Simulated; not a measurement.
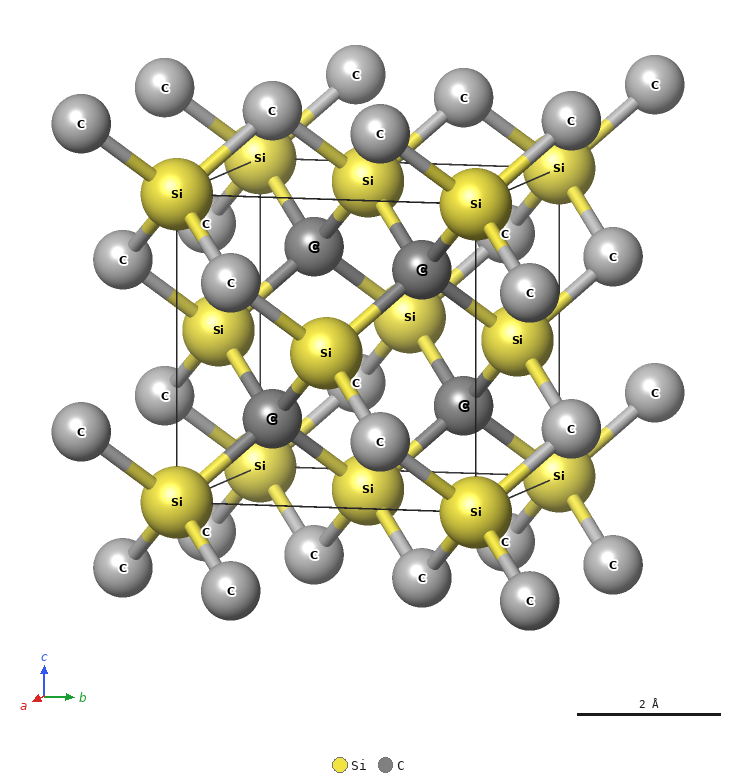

*The structure (ball-and-stick view of the cell 4 times as large as that of the calculation, set on its symmetry axes, seen slightly off an axis; neighbours outside the cell are drawn fainter). An atom can appear more than once, as a periodic image.*

Near neighbours in the periodic cell (some may lie outside the picture): Si has 4 C at 1.89 Å; C has 4 Si at 1.89 Å.

# Single-point calculation of SiC

- system: SiC (F-43m, 2 atoms in the cell)
- method: DFT PBEsol, scalar-relativistic, plane waves, PAW, no spin polarisation

The structure derives from an entry of the Crystallography Open Database.

### Input file
```yaml
crystal:
  lattice:
    - [0.0, 2.179, 2.179]
    - [2.179, 0.0, 2.179]
    - [2.179, 2.179, 0.0]
  atoms:
    - { symbol: Si, position: [0.0, 0.0, 0.0] }
    - { symbol: C, position: [0.25, 0.25, 0.25] }
basis:
  ecutwfc: 420
kpoints:
  mp_grid: { grid: [8, 8, 8] }
hamiltonian:
  xc: pbesol
scf:
  occupations: { method: gaussian, width: 0.1 }
output:
  forces: true
  stress: true
  eigenvalues: true
```

Hardware: 4 threads of Arm Neoverse V2, 24 GiB of memory available, shared host.

Run as:
```bash
dft run input.yaml --threads 4 --pin off --max-ram 11264MiB --backend cpu --events-out ev --progress --plain --runs-dir out
```

### What the program printed
```
Engine: dft, aarch64-unknown-linux-gnu
Pseudopotentials: kind: paw
Pseudopotential: Si, paw, valence charge 4, recommended cutoff 420 eV (normal), Si.paw
Pseudopotential: C, paw, valence charge 4, recommended cutoff 420 eV (normal), C.paw
Functional definition: PBEsol
  exchange = pbesol_x
  correlation = pbesol_c
Crystal: 2 atoms, lattice volume = 20.692 Å³
Basis set: ecut = 420 eV, 411 PW (Γ), exchange–correlation on 48×48×48 points (8 copies of the dense FFT grid, shifted against one another)
Bands: 8, of which v1, the nominal top of the filled ones, is band 4 counted from 1 (3 counted from 0)
Symmetry: 24 space group operations
Space group: F-43m (ITA 216), of the structure as read, at distance tolerance 2.7e-5 Å
k-points: 29 of 512 (time reversal used)
Non-local potential: Si, projectors of the file, l = 0: 2, l = 1: 2, l = 2: 2
Non-local potential: C, projectors of the file, l = 0: 2, l = 1: 2, l = 2: 1
PAW form: soft (Blöchl's): semilocal exchange-correlation on the pseudo side does not see the compensation charge
PAW frozen core: Si, regenerated for the run's functional, and the local potential with it (the file was generated under x = pbe(κ = 0.804, μ = 0.2195149727645171), c = pbe(β = 0.06672455060314922))
PAW frozen core: C, regenerated for the run's functional, and the local potential with it (the file was generated under x = pbe(κ = 0.804, μ = 0.2195149727645171), c = pbe(β = 0.06672455060314922))
PAW one-centre angular grid: Si, 110 points (default); XC on 64 Gauss nodes
PAW one-centre angular grid: C, 110 points (default); XC on 64 Gauss nodes
Initial density: superposition of atomic densities (neutral atoms: chi_scale 0, normalization atom), corrected by the library's trained network
Initial wavefunctions: pseudopotential atomic-orbital guess
Functional: x = pbesol(κ = 0.804, μ = 0.12345679012345678), c = pbesol(β = 0.046)
SCF iter   1: F=—  HF=-868.709606 eV  |F-HF|=—  |Δ(HF+E_count)|=         —  Δρ=8.15e-3  dr2=1.66e-2  ethr=1.77e-3  ⟨swp⟩=5.2  Hψ=1865  notcnv=0
preconditioner: auto → none  [insulator: Δε(μ)=1.138 eV  Ē_g=13.947 eV  σ=0.100 eV  W_gap=1.00  n_scr=0 (ndim 8)  ℏωp=23.1 eV  f_vac=0.000  D(μ)=0.00/eV (n_scr^D=0)  ε∞_Penn≈3.7]
SCF iter   2: F=—  HF=-868.705066 eV  |F-HF|=—  |Δ(HF+E_count)|=   4.54e-3  Δρ=2.37e-3  dr2=9.59e-4  ethr=2.07e-4  ⟨swp⟩=1.9  Hψ=516  notcnv=0
SCF iter   3: F=—  HF=-868.704801 eV  |F-HF|=—  |Δ(HF+E_count)|=   2.66e-4  Δρ=7.32e-4  dr2=7.07e-5  ethr=1.20e-5  ⟨swp⟩=2.8  Hψ=348  notcnv=0
SCF iter   4: F=—  HF=-868.704800 eV  |F-HF|=—  |Δ(HF+E_count)|=   1.08e-6  Δρ=1.00e-4  dr2=8.97e-7  ethr=8.84e-7  ⟨swp⟩=2.0  Hψ=346  notcnv=0
iter 5 did not close the SCF: its close was put off for the readings that it lacked (scf_convergence_deferred on its scf_iter line)
SCF iter   5: F=-868.704800 eV  HF=-868.704800 eV  |F-HF|=4.14e-9  |Δ(HF+E_count)|=   6.45e-7  Δρ=7.29e-6  dr2=8.76e-9  ethr=1.12e-8  ⟨swp⟩=2.2  Hψ=329  notcnv=0
SCF iter   6: F=-868.704800 eV  HF=-868.704800 eV  |F-HF|=2.41e-11  |Δ(HF+E_count)|=   1.91e-9  Δρ=1.84e-6  dr2=3.98e-10  ethr=1.10e-10  ⟨swp⟩=2.0  Hψ=706  notcnv=0
SCF 1 converged in 6 iterations: F = -868.704800 eV  dr2 = 3.98e-10
  greatest PAW one-centre occupation: 0.643 electrons in one spin orbital (limit 2), on the C atom at site 1 (counted from 0), in its partial waves of l = 0
```

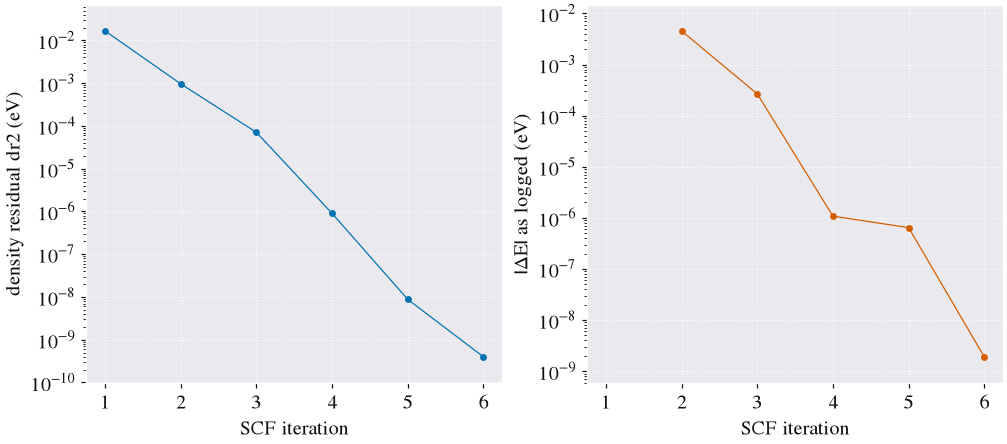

*Convergence of the self-consistent field: density residual dr2 and size of the energy change against the SCF iteration.*

The residual falls at every step.

```
SCF converged after 6 iterations
Free energy (F): -868.704800 eV
Harris-Foulkes:  -868.704800 eV  (|F-HF|=2.41e-11)
Internal energy: -868.704800 eV  (E = F + TS)
E sigma→0 (E₀):  -868.704800 eV
Fermi energy:    10.040729 eV
--- Per-component energies (eV) ---
  E_band       = 28.078682
  E_kinetic    = 135.260385
  E_local      = -103.801112  (includes V_loc(G=0)·N_el)
  E_nonlocal   = 51.976670
  E_hartree    = 31.541531
  E_xc         = -104.609217
  E_vxc        = -109.134456  (∫ρ·V_xc dr)
  E_paw        = -594.341950  (= ΣΔE_a)
  E_vpaw       = -9.305795  (= ΣTr[D̂ρ^β])
  E_aug_tail   = 0.000011  (compensation charges beyond the density's cutoff)
  E_ewald      = -284.783780
  E_core_change = 0.052661  (= ΣΔE_core)
  E_smearing   = -0.000000  (= −TS)
  E_closure    = 0.000000  (closes the sum)
  Σ components = -868.704800   (vs F -868.704800, Δ=0.00e0)
--- Forces (eV/Å), atoms counted from 1 ---
  atom   1  Si     0.00000000    -0.00000000    -0.00000000
  atom   2  C     -0.00000000     0.00000000     0.00000000
  max |Σ_I F_I| component: 3.70e-17 eV/Å
--- Stress (GPa, compression-positive) ---
       -0.179372      -0.000000      -0.000000
        0.000000      -0.179372       0.000000
       -0.000000       0.000000      -0.179372
  P = ⅓ Tr σ = -0.1794 GPa (-1.794 kbar)
--- Band table (eV; the first three rows and the last of 29) ---
  k-point 0: bands = ["-6.0023", "9.4193", "9.4193", "9.4193", "15.5864", "16.6612", "16.6612", "16.6612"]
  k-point 1: bands = ["-5.6964", "7.9267", "9.2169", "9.2169", "15.8201", "17.0135", "17.0135", "17.1872"]
  k-point 2: bands = ["-4.8010", "5.1051", "8.8096", "8.8096", "15.3358", "17.2569", "17.2569", "18.6846"]
  k-point 28: bands = ["-0.6953", "2.3773", "4.3706", "4.6755", "14.5389", "18.7821", "18.8311", "19.0460"]
```

### Key numbers

| quantity | value |
| --- | --- |
| outcome | converged |
| space group (tolerance 0.01 Å) | F-43m (216) |
| electrons treated | 8 |
| free energy | −868.7048 eV |
| Fermi energy | 10.041 eV |
| gap on the k-point mesh | 1.24 eV |
| pressure | −0.18 GPa |
| largest force (length of the vector) | under 0.001 eV/Å |
| peak memory | 0.26 GiB |
